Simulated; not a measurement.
## Single-point calculation, with input and output: Pt

System: Pt (Fm-3m, 1 atom in the cell).
Method: DFT, PBE, plane waves, PAW, no spin polarisation.

The structure derives from a Materials Project entry. Figures and captions count atoms from 1; the log counts them from 0 in places.

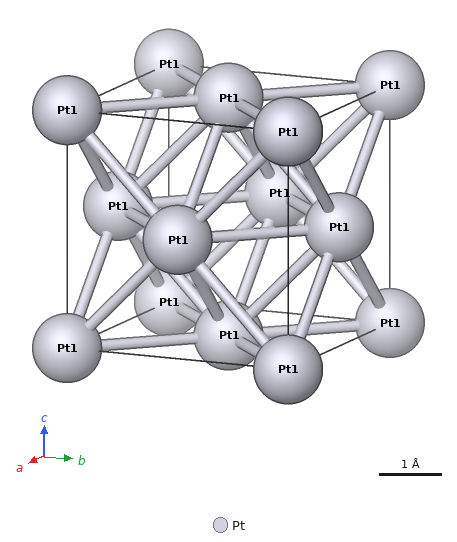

*The input geometry (ball-and-stick view of the cell 4 times as large as that of the calculation, set on its symmetry axes, seen at an oblique angle; atoms are numbered from 1 in the order of the input).*

Near neighbours in the crystal (not all of them lie inside the picture): Pt has 12 Pt at 2.81 Å.

### Input file
```yaml
crystal:
  lattice:
    - [0.0, 1.9851153494, 1.9851153494]
    - [1.9851153494, 0.0, 1.9851153494]
    - [1.9851153494, 1.9851153494, 0.0]
  atoms:
    - { symbol: Pt, position: [0.0, 0.0, 0.0] }
kpoints:
  mp_grid: { grid: [18, 18, 18] }
hamiltonian:
  xc: pbe
scf:
  occupations: { method: gaussian, width: 0.1 }
  mixing: { algorithm: broyden, beta: 0.3 }
output:
  forces: true
  eigenvalues: true
  stress: true
accuracy: low
```

Hardware: 4 threads of Intel Xeon @ 2.70GHz, 189 GiB of memory available, shared host.

Launched with:
```bash
dft run input.yaml --threads 4 --pin off --max-ram 8192MiB --backend cpu --events-out ev --progress --plain --runs-dir out
```

### Log
```
Engine: dft, x86_64-unknown-linux-gnu
Pseudopotentials: kind: paw
Pseudopotential: Pt, paw, valence charge 18, recommended cutoff 420 eV (normal), Pt.paw
Functional definition: PBE
  parameter kappa = 0.804
  parameter beta = 0.06672455060314922
  exchange = pbe_x(kappa = kappa, mu = beta*pi^2/3)
  correlation = pbe_c(beta = beta)
Crystal: 1 atoms, lattice volume = 15.645 Å³
Basis set: ecut = 420 eV, 331 PW (Γ), exchange–correlation on 40×40×40 points (8 copies of the dense FFT grid, shifted against one another)
Bands: 13, of which v1, the nominal top of the filled ones, is band 9 counted from 1 (8 counted from 0)
Symmetry: 48 space group operations
Space group: Fm-3m (ITA 225), of the structure as read, at distance tolerance 2.5e-5 Å
k-points: 195 of 5832
Non-local potential: Pt, projectors of the file, l = 0: 3, l = 1: 2, l = 2: 2, l = 3: 1
PAW form: soft (Blöchl's): semilocal exchange-correlation on the pseudo side does not see the compensation charge
PAW one-centre angular grid: Pt, 590 points (default); XC on 64 Gauss nodes
Initial density: superposition of atomic densities (neutral atoms: chi_scale 0, normalization atom), corrected by the library's trained network
Initial wavefunctions: pseudopotential atomic-orbital guess
Functional: x = pbe(κ = 0.804, μ = 0.2195149727645171), c = pbe(β = 0.06672455060314922)
SCF iter   1: F=—  HF=-12523.015912 eV  |F-HF|=—  |Δ(HF+E_count)|=         —  Δρ=3.25e-3  dr2=2.67e-4  ethr=1.77e-3  ⟨swp⟩=5.0  Hψ=13804  notcnv=0
preconditioner: auto → none  [metal: Δε(μ)=0.003 eV  Ē_g=13.802 eV  σ=0.100 eV  W_gap=0.02  n_scr=8 (ndim 8)  ℏωp=29.7 eV  f_vac=0.000  D(μ)=2.25/eV (n_scr^D=26)  sad-step TF]
SCF iter   2: F=—  HF=-12523.016122 eV  |F-HF|=—  |Δ(HF+E_count)|=   2.10e-4  Δρ=2.39e-3  dr2=1.65e-4  ethr=1.48e-6  ⟨swp⟩=2.3  Hψ=5173  notcnv=0  κ⁻¹=1.0e0(r=1)
SCF iter   3: F=—  HF=-12523.016399 eV  |F-HF|=—  |Δ(HF+E_count)|=   2.77e-4  Δρ=3.84e-4  dr2=1.44e-5  ethr=9.16e-7  ⟨swp⟩=2.0  Hψ=3536  notcnv=0  κ⁻¹=4.9e-2(r=2)
SCF iter   4: F=—  HF=-12523.016398 eV  |F-HF|=—  |Δ(HF+E_count)|=   2.47e-7  Δρ=2.27e-4  dr2=5.21e-6  ethr=8.01e-8  ⟨swp⟩=1.1  Hψ=2608  notcnv=0  κ⁻¹=2.4e-3(r=3)
SCF iter   5: F=—  HF=-12523.016398 eV  |F-HF|=—  |Δ(HF+E_count)|=   2.68e-7  Δρ=6.96e-5  dr2=1.35e-7  ethr=2.90e-8  ⟨swp⟩=2.1  Hψ=3585  notcnv=0  κ⁻¹=4.5e-5(r=4)
SCF iter   6: F=-12523.016398 eV  HF=-12523.016398 eV  |F-HF|=2.02e-9  |Δ(HF+E_count)|=   6.13e-8  Δρ=5.70e-6  dr2=3.29e-9  ethr=5.56e-10  ⟨swp⟩=4.8  Hψ=10222  notcnv=0
SCF 1 converged in 6 iterations: F = -12523.016398 eV  dr2 = 3.29e-9
  greatest PAW one-centre occupation: 1.000 electrons in one spin orbital (limit 2), on the Pt atom at site 0 (counted from 0), in its partial waves of l = 0
```

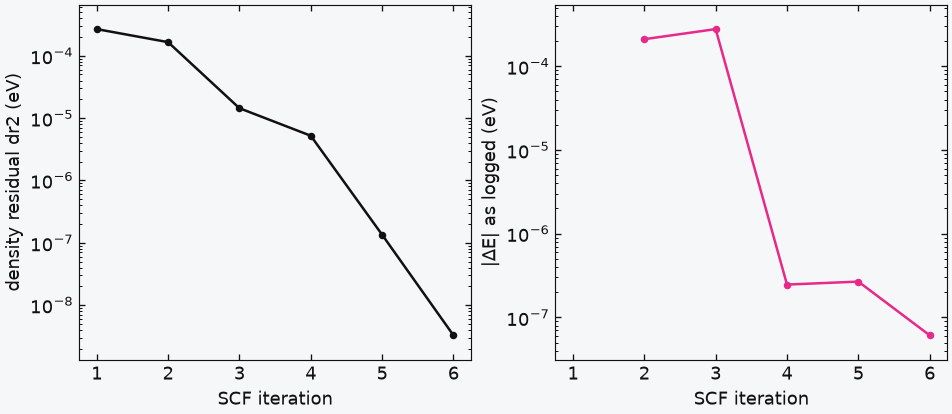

*Convergence of the self-consistent field: density residual dr2 and size of the energy change against the SCF iteration.*

The residual falls at every step.

```
SCF converged after 6 iterations
Stability not checked: this state was not tested for a lower state beside it, because the mixer in use, unlike msr1, does not test its closes by its own steps (another_mixer; see scf.mixing.algorithm and scf.lower_state_search)
Free energy (F): -12523.016398 eV
Harris-Foulkes:  -12523.016398 eV  (|F-HF|=2.02e-9)
Internal energy: -12523.005153 eV  (E = F + TS)
E sigma→0 (E₀):  -12523.010776 eV
Entropy (-TS):   -0.011245 eV (-11.245 meV/atom)
Fermi energy:    22.284169 eV
--- Per-component energies (eV) ---
  E_band       = -145.403948
  E_kinetic    = 636.992657
  E_local      = -1509.545568  (includes V_loc(G=0)·N_el)
  E_nonlocal   = 199.797605
  E_hartree    = 559.110642
  E_xc         = -261.597465
  E_vxc        = -302.597048  (∫ρ·V_xc dr)
  E_paw        = -9453.888807  (= ΣΔE_a)
  E_vpaw       = -288.275687  (= ΣTr[D̂ρ^β])
  E_aug_tail   = 0.000204  (compensation charges beyond the density's cutoff)
  E_ewald      = -2693.874421
  E_smearing   = -0.011245  (= −TS)
  E_closure    = 0.000000  (closes the sum)
  Σ components = -12523.016398   (vs F -12523.016398, Δ=0.00e0)
--- Forces (eV/Å), atoms counted from 1 ---
  atom   1  Pt    -0.00000000     0.00000000     0.00000000
  max |Σ_I F_I| component: 3.60e-32 eV/Å
--- Stress (GPa, compression-positive) ---
       -0.027792       0.000000       0.000000
       -0.000000      -0.027792      -0.000000
        0.000000       0.000000      -0.027792
  P = ⅓ Tr σ = -0.0278 GPa (-0.278 kbar)
--- Band table (eV; the first three rows and the last of 195) ---
  k-point 0: bands = ["-76.0934", "-30.1095", "-30.1095", "-30.1095", "12.4556", "18.7007", "18.7007", "18.7007", "20.7344", "20.7344", "36.9909", "41.7286", "41.7286"]
  k-point 1: bands = ["-76.0926", "-30.1222", "-30.1113", "-30.1113", "12.5761", "18.6485", "18.7482", "18.7482", "20.7084", "20.7084", "37.1718", "41.0645", "41.9062"]
  k-point 2: bands = ["-76.0902", "-30.1587", "-30.1166", "-30.1166", "12.9272", "18.5141", "18.8724", "18.8724", "20.6532", "20.6532", "37.6604", "39.6709", "42.4212"]
  k-point 194: bands = ["-76.0565", "-30.4044", "-30.3636", "-30.2685", "16.8733", "17.5746", "18.4245", "20.4774", "22.7428", "29.1859", "29.6757", "31.0354", "34.0105"]
```

### Summary

| quantity | value |
| --- | --- |
| outcome | converged |
| space group (tolerance 0.01 Å) | Fm-3m (225) |
| electrons treated | 18 |
| free energy | −12523.0164 eV |
| Fermi energy | 22.284 eV |
| gap on the k-point mesh | none (metallic) |
| pressure | −0.03 GPa |
| largest force (length of the vector) | under 0.001 eV/Å |
| wall time | 1.2 s (CPU time 3.3 s) |
| peak memory | 0.32 GiB |

### Notes

Settings chosen away from the usual ones: accuracy set to low; scf.mixing.algorithm set to broyden; scf.mixing.beta set to 0.3; basis.ecutwfc removed. These settings are looser than, or depart from, a standard set-up, so the numbers are not reference values for this system. The input asks for low accuracy. Spin–orbit coupling is left out, which matters for Pt.
